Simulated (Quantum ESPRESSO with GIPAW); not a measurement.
# Structure of LiBr

LiBr (space group Fm3̄m, No. 225), a = 5.455 Å. Cell and atoms were relaxed with PBE in Quantum ESPRESSO with GIPAW.

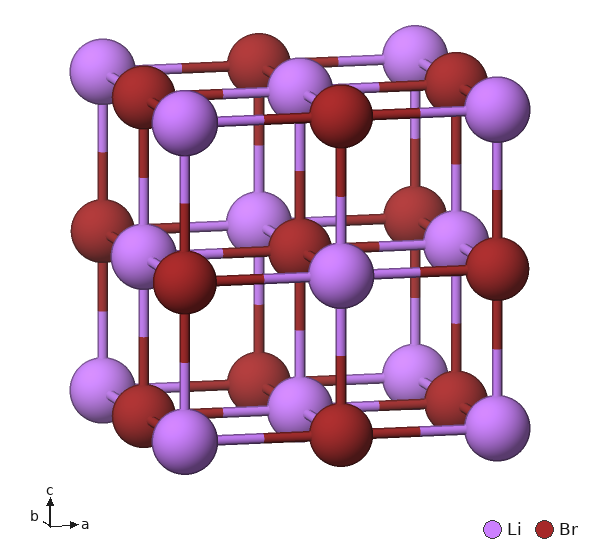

An atom on a face belongs half to this cell, one on an edge a quarter and one at a corner an eighth, since the neighbouring cells share it. That gives:

| element | place | drawn | share of each | atoms |
| --- | --- | --- | --- | --- |
| Li | at a corner | 8 | 1/8 | 1 |
| Li | on a face | 6 | 1/2 | 3 |
| Br | on an edge | 12 | 1/4 | 3 |
| Br | inside | 1 | 1 | 1 |

So the cell holds 4 Li and 4 Br, which is four formula units of LiBr.

Its volume is 162.30 Å³ and the atoms in it weigh 347.38 u, so the density is 347.38 × 1.6605 / 162.30 = 3.55 g/cm³.

Cost of the run (Quantum ESPRESSO's pw.x, cell relaxation, PBE, LiBr, 2 atoms, k-mesh 6×6×6, cutoff 65 Ry): 92 s of wall time on 2 MPI ranks of Arm Neoverse V1, shared host.

[This study's Quantum ESPRESSO runs used a patched development version (8.0dev).]
